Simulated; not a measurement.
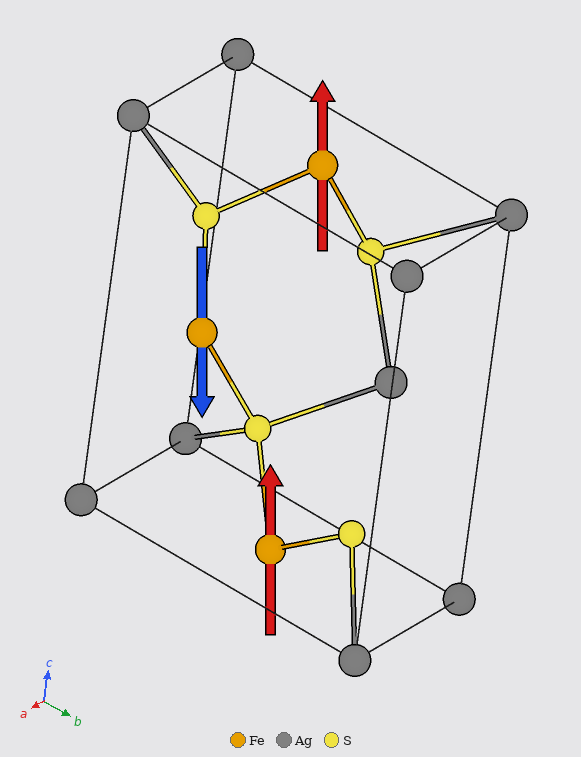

Shown here is a ball-and-stick view of the crystal, taken slightly off an axis. The outline marks the cell (the run's own, in a reduced setting). Arrows are the site magnetic moments above 0.25 μB (those induced on non-metal atoms are left out); longer means larger, and red and blue are up and down (without spin-orbit coupling the axis itself is arbitrary).

This is the lowest state found for FeAgS$_{2}$. Level of theory and settings: DFT, PAW plane waves, r2SCAN, plane waves up to 500 eV, k-points about 0.32 Å⁻¹ apart, Fermi-Dirac smearing of 0.012 eV, collinear spins.

Read the magnetic state from the picture.

Answer. Antiferromagnetic (within this cell). Site moments: 1 Fe +3.4 μB and 1 Fe −3.4 μB. The net spin moment of the whole cell is 0.0 μB.

Origin of the cell: a structure as deposited in the Crystallography Open Database, scaled to 103.8 % of the listed volume. The atoms were relaxed in a fixed cell with the program, DFT, PAW plane waves, r2SCAN.

Run time: the run behind this (8 atoms in its input) needed 14 min of wall time on 2 threads of Intel Xeon Platinum 8259CL (Skylake/Cascade Lake), with a peak memory of 2.3 GiB. The host was shared, and the program was a development build.
